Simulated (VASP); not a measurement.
# Al₂Pt: electron bands, by element

Al₂Pt in the cubic space group Fm3̄m, a = 5.900 Å. Calculated in VASP with the r²SCAN functional (8 × 8 × 8 k-points). The size of the dots shows how much of each state lies on each element, as shares of the weight projected on atoms.

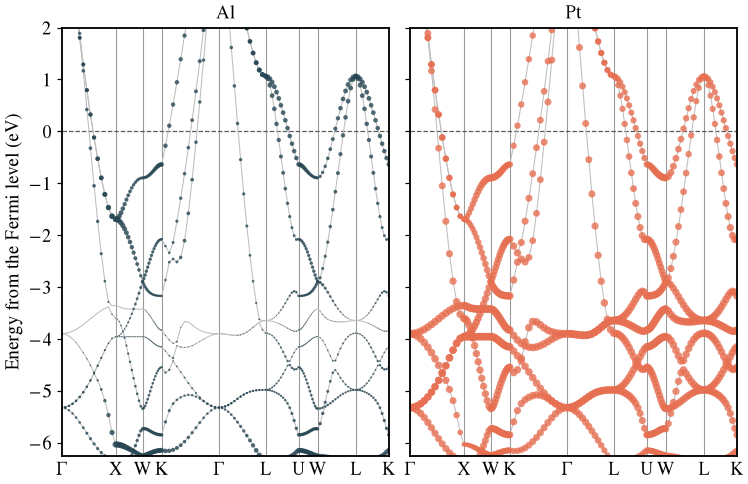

Within 0.3 eV of the Fermi level the states on these lines have 69 % of their weight on Pt and 31 % on Al. Spin–orbit coupling is left out; with Pt in the crystal it would split and shift some of these bands, gaps included.

The run (VASP, SCF and bands, r2SCAN, Al2Pt, 3 atoms, k-mesh 8×8×8, cutoff 400 eV) took 72 s on 2 MPI ranks of Intel Xeon 6975P-C (Granite Rapids), shared host.
